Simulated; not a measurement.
# C₂H₃AlF₂: one molecule under many settings

Aim: run C₂H₃AlF₂ under a spread of inputs, and see what each costs and gives.

The runs use an electronic-structure code, Gaussian basis; the settings change from run to run.

### Step 1. The molecule

An earlier PBE0-D4 in a triple-zeta def2 set relaxation fixed the geometry.

SMILES `FC(F)=[CH][AlH2]`, 8 atoms, charge 0, spin multiplicity 1.

Atoms are counted from 1 here; the program's logs count them from 0.

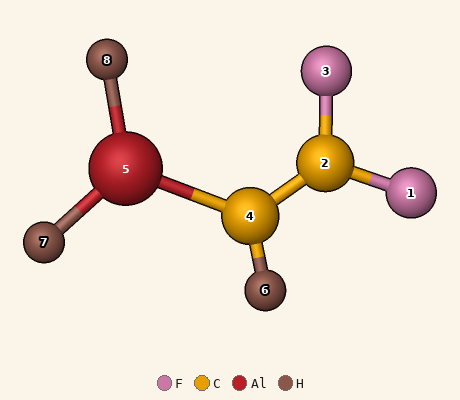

The structure; fluorine pink, carbon amber, aluminium red, hydrogen brown; atoms are numbered from 1 in the order of the file.

### Step 2. rPW86-PBE/STO-3G

Set apart from the defaults: atoms shaken by 0.15 Å, a point charge of 1.00 e beside it.

The input, in.yaml:

```yaml
crystal:
  periodic: [false, false, false]
  atoms:
    - {symbol: F, position_ang: [1.494198, -0.136479, 2.409578]}
    - {symbol: C, position_ang: [0.641448, -0.421315, 1.160441]}
    - {symbol: F, position_ang: [0.632209, -1.644347, 0.909420]}
    - {symbol: C, position_ang: [0.257706, 0.556965, -0.003120]}
    - {symbol: Al, position_ang: [-0.787651, 0.207370, -1.343877]}
    - {symbol: H, position_ang: [0.460033, 1.556531, 0.791557]}
    - {symbol: H, position_ang: [-1.315949, 1.413739, -2.176989]}
    - {symbol: H, position_ang: [-0.865254, -1.345698, -2.046337]}
basis:
  gaussian: {orbitals: STO-3G, point_charges: [{charge: 1.00, position_ang: [4.367, -0.591, 0.504]}]}
hamiltonian: {xc: {name: rPW86-PBE}}
output: {forces: true}
```

The run is started by

```bash
$ dft run in.yaml --threads 2 --pin off --events-out ev --progress --plain --max-ram 4352MiB
```

The log of the run, shortened:

```text
Functional definition: rPW86-PBE
  name "rPW86-PBE"
  cite "Murray, Lee & Langreth, J. Chem. Theory Comput. 5, 2754 (2009) doi:10.1021/ct900365q"
  cite "Perdew, Burke & Ernzerhof, Phys. Rev. Lett. 77, 3865 (1996) doi:10.1103/PhysRevLett.77.3865"
  parent pbe
[...]
419 factors; integrals over basis functions are off by at most 4.6e-5 eV
[...]
mean field -13984.73417120 eV, -513.9295015983 hartree, gradient 2.7e-5 eV, S^2 0.000000; 0 other end points of the search recorded, 0 dependent functions left out
[...]
reference -13984.73423421 eV, -513.9295039139 hartree; 23, 23 occupied and 9, 9 virtual orbitals, 419 factors
Total energy: -13984.73423421 eV, -513.9295039139 hartree
Atom 0 at     1.494198    -0.136479     2.409578 Å, force    -2.383988    -0.494099    -3.163432 eV/Å
Atom 1 at     0.641448    -0.421315     1.160441 Å, force     1.104363    10.107430    -1.295508 eV/Å
Atom 2 at     0.632209    -1.644347     0.909420 Å, force    -0.024731    -8.551684    -0.547644 eV/Å
Atom 3 at     0.257706     0.556965    -0.003120 Å, force     4.859090     1.358288    12.076533 eV/Å
Atom 4 at    -0.787651     0.207370    -1.343877 Å, force    -2.919196    -2.292331    -5.660600 eV/Å
Atom 5 at     0.460033     1.556531     0.791557 Å, force    -0.988600    -1.998554    -3.598184 eV/Å
Atom 6 at    -1.315949     1.413739    -2.176989 Å, force     0.206207    -0.683041     0.640047 eV/Å
Atom 7 at    -0.865254    -1.345698    -2.046337 Å, force     0.157691     2.499557     1.542319 eV/Å
Dipole moment:    -0.175399    -0.127529     0.152392 e Å
```

Wall time 1.8 s (2 threads of Arm Neoverse V1, shared host); peak memory 0.4 GiB.

Largest force 13.088 eV/Å, dipole 1.27 D.

### Step 3. HSE06/def2-TZVP

Set apart from the defaults: a grid of angular degree 11, finite nuclei, D4 dispersion.

The input, in.yaml:

```yaml
crystal:
  periodic: [false, false, false]
  atoms:
    - {symbol: F, position_ang: [1.337697, -0.238157, 2.225363]}
    - {symbol: C, position_ang: [0.666568, -0.429616, 1.110776]}
    - {symbol: F, position_ang: [0.523735, -1.724198, 0.934507]}
    - {symbol: C, position_ang: [0.211116, 0.513581, 0.302290]}
    - {symbol: Al, position_ang: [-0.768827, 0.176592, -1.322996]}
    - {symbol: H, position_ang: [0.442092, 1.519233, 0.640545]}
    - {symbol: H, position_ang: [-1.240482, 1.431461, -2.166965]}
    - {symbol: H, position_ang: [-1.079799, -1.305996, -1.779321]}
basis:
  gaussian: {orbitals: def2-TZVP, final_grid: {core_spheres: 5, valence_spheres: 4, degree: 11}, nuclear_model: gaussian}
hamiltonian: {xc: {name: HSE06}, dispersion: d4}
```

The command is unchanged.

The log of the run, shortened:

```text
Functional definition: HSE06
  name "HSE06"
  cite "Heyd, Scuseria & Ernzerhof, J. Chem. Phys. 118, 8207 (2003) doi:10.1063/1.1564060"
  cite "Krukau, Vydrov, Izmaylov & Scuseria, J. Chem. Phys. 125, 224106 (2006) doi:10.1063/1.2404663"
  cite "Heyd & Scuseria, J. Chem. Phys. 120, 7274 (2004) doi:10.1063/1.1668634"
  cite "Ernzerhof & Perdew, J. Chem. Phys. 109, 3313 (1998) doi:10.1063/1.476928"
  cite "Perdew, Burke & Ernzerhof, Phys. Rev. Lett. 77, 3865 (1996) doi:10.1103/PhysRevLett.77.3865"
  parent pbe
[...]
  # The whole range is PBE's own exchange, as in plane waves. The composition of these papers is wPBEh.
[...]
1083 factors; their error is unknown
86 factors; integrals over basis functions are off by at most 7.3e-7 eV
[...]
mean field -14144.50976373 eV, -519.8011463241 hartree, gradient 7.2e-5 eV, S^2 0.000000; 0 other end points of the search recorded, 0 dependent functions left out
reference -14144.50981062 eV, -519.8011480473 hartree; 23, 23 occupied and 156, 156 virtual orbitals, 1083 factors
Total energy: -14144.61743767 eV, -519.8051032685 hartree
```

Run time: 2.3 s. Hardware: 2 threads of Arm Neoverse V1, shared host; peak memory 0.4 GiB.

### Step 4. BHLYP/6-31G

Options: D4 dispersion.

Changes to in.yaml since step 3:

```diff
@@ -12,3 +12,3 @@
 basis:
-  gaussian: {orbitals: def2-TZVP, final_grid: {core_spheres: 5, valence_spheres: 4, degree: 11}, nuclear_model: gaussian}
-hamiltonian: {xc: {name: HSE06}, dispersion: d4}
+  gaussian: {orbitals: 6-31G}
+hamiltonian: {xc: {name: BHLYP}, dispersion: d4}
```

The command is unchanged.

The log of the run:

```text
Functional definition: BHLYP
  name "BHLYP"
  cite "Becke, J. Chem. Phys. 98, 1372 (1993) doi:10.1063/1.464304"
  cite "Becke, Phys. Rev. A 38, 3098 (1988) doi:10.1103/PhysRevA.38.3098"
  cite "Lee, Yang & Parr, Phys. Rev. B 37, 785 (1988) doi:10.1103/PhysRevB.37.785"
  parameter a = 0.5
  exchange = (1 - a)*b88_x + a*exact_x
  correlation = lyp_c
638 factors; integrals over basis functions are off by at most 2.2e-4 eV
mean field evaluation 1: about -14141.6358 eV, gradient 4.2e1 eV
mean field evaluation 2: about -14141.1705 eV, gradient 4.4e1 eV
mean field evaluation 4: about -14145.6406 eV, gradient 1.7e0 eV
mean field evaluation 8: about -14145.9258 eV, gradient 2.9e-1 eV
mean field evaluation 16: about -14145.9260 eV, gradient 9.9e-6 eV
mean field -14145.92601200 eV, -519.8531924879 hartree, gradient 1.1e-5 eV, S^2 0.000000; 0 other end points of the search recorded, 0 dependent functions left out
reference -14145.92616543 eV, -519.8531981264 hartree; 23, 23 occupied and 32, 32 virtual orbitals, 638 factors
Total energy: -14146.09517443 eV, -519.8594090928 hartree
```

Run time: 1.1 s. Hardware: 2 threads of Arm Neoverse V1, shared host; peak memory 0.4 GiB.

### Step 5. wB97X-V/6-31G*

This run has finite nuclei, relativity set to scalar, high accuracy.

Changes to in.yaml since step 4:

```diff
@@ -12,3 +12,5 @@
 basis:
-  gaussian: {orbitals: 6-31G}
-hamiltonian: {xc: {name: BHLYP}, dispersion: d4}
+  gaussian: {orbitals: "6-31G*", nuclear_model: gaussian}
+hamiltonian: {xc: {name: wB97X-V}, pseudopotentials: {relativity: scalar}}
+accuracy: high
+output: {forces: true}
```

Launched as before.

The log of the run, shortened:

```text
Functional definition: wB97X-V
  name "wB97X-V"
  cite "Mardirossian & Head-Gordon, Phys. Chem. Chem. Phys. 16, 9904 (2014) doi:10.1039/C3CP54374A"
  cite "Becke, J. Chem. Phys. 107, 8554 (1997) doi:10.1063/1.475007"
  cite "Vydrov & Van Voorhis, J. Chem. Phys. 133, 244103 (2010) doi:10.1063/1.3521275"
[...]
      + integral(e_c_pw_opposite_spin*poly(b97_u_opposite, cos0, cos1)) + vv10(b, c)
1873 factors; integrals over basis functions are off by at most 3.8e-9 eV
367 factors; integrals over basis functions are off by at most 1.7e-9 eV
[...]
mean field -14164.18108034 eV, -520.5240538757 hartree, gradient 5.8e-8 eV, S^2 0.000000; 0 other end points of the search recorded, 0 dependent functions left out
[...]
reference -14164.18108015 eV, -520.5240538686 hartree; 23, 23 occupied and 62, 62 virtual orbitals, 1873 factors
Total energy: -14164.18108015 eV, -520.5240538686 hartree
Relativity: scalar
Atom 0 at     1.337697    -0.238157     2.225363 Å, force     0.248527     0.135192     0.410063 eV/Å
Atom 1 at     0.666568    -0.429616     1.110776 Å, force    -0.001300     0.042390    -0.005148 eV/Å
Atom 2 at     0.523735    -1.724198     0.934507 Å, force    -0.092107    -0.522443    -0.129073 eV/Å
Atom 3 at     0.211116     0.513581     0.302290 Å, force    -0.136596     0.250257    -0.241104 eV/Å
Atom 4 at    -0.768827     0.176592    -1.322996 Å, force    -0.001940    -0.011447    -0.002518 eV/Å
Atom 5 at     0.442092     1.519233     0.640545 Å, force     0.027108     0.120742     0.040197 eV/Å
Atom 6 at    -1.240482     1.431461    -2.166965 Å, force    -0.025266     0.047251    -0.044860 eV/Å
Atom 7 at    -1.079799    -1.305996    -1.779321 Å, force    -0.018425    -0.061943    -0.027556 eV/Å
Dipole moment:     0.015734     0.118718     0.020617 e Å
```

Wall time 42 s (2 threads of Arm Neoverse V1, shared host); peak memory 0.47 GiB.

Largest force 0.546 eV/Å, dipole 0.58 D.

### Step 6. wB97X-V/ANO-RCC-VTZP

Options: the search for lower states set to off.

Changes to in.yaml since step 5:

```diff
@@ -12,5 +12,4 @@
 basis:
-  gaussian: {orbitals: "6-31G*", nuclear_model: gaussian}
-hamiltonian: {xc: {name: wB97X-V}, pseudopotentials: {relativity: scalar}}
-accuracy: high
-output: {forces: true}
+  gaussian: {orbitals: ANO-RCC-VTZP}
+hamiltonian: {xc: {name: wB97X-V}}
+scf: {lower_state_search: off}
```

Launched as before.

The log of the run, shortened:

```text
Functional definition: wB97X-V
  name "wB97X-V"
  cite "Mardirossian & Head-Gordon, Phys. Chem. Chem. Phys. 16, 9904 (2014) doi:10.1039/C3CP54374A"
  cite "Becke, J. Chem. Phys. 107, 8554 (1997) doi:10.1063/1.475007"
  cite "Vydrov & Van Voorhis, J. Chem. Phys. 133, 244103 (2010) doi:10.1063/1.3521275"
[...]
      + integral(e_c_pw_opposite_spin*poly(b97_u_opposite, cos0, cos1)) + vv10(b, c)
[...]
1405 factors; their error is unknown
331 factors; integrals over basis functions are off by at most 1.7e-5 eV
[...]
mean field -14170.39305809 eV, -520.7523398475 hartree, gradient 7.7e-6 eV, S^2 0.000000; 0 other end points of the search recorded, 0 dependent functions left out
reference -14170.39305495 eV, -520.7523397320 hartree; 23, 23 occupied and 173, 173 virtual orbitals, 1405 factors
Total energy: -14170.39305495 eV, -520.7523397320 hartree
Relativity: scalar
Checks for a lower state left out: stability, starts, cluster_reference, orbital_swaps, neighbouring_geometries, increment
```

Run time: 11 s. Hardware: 2 threads of Arm Neoverse V1, shared host; peak memory 0.5 GiB.

(Part 1 of 2 ends here.)
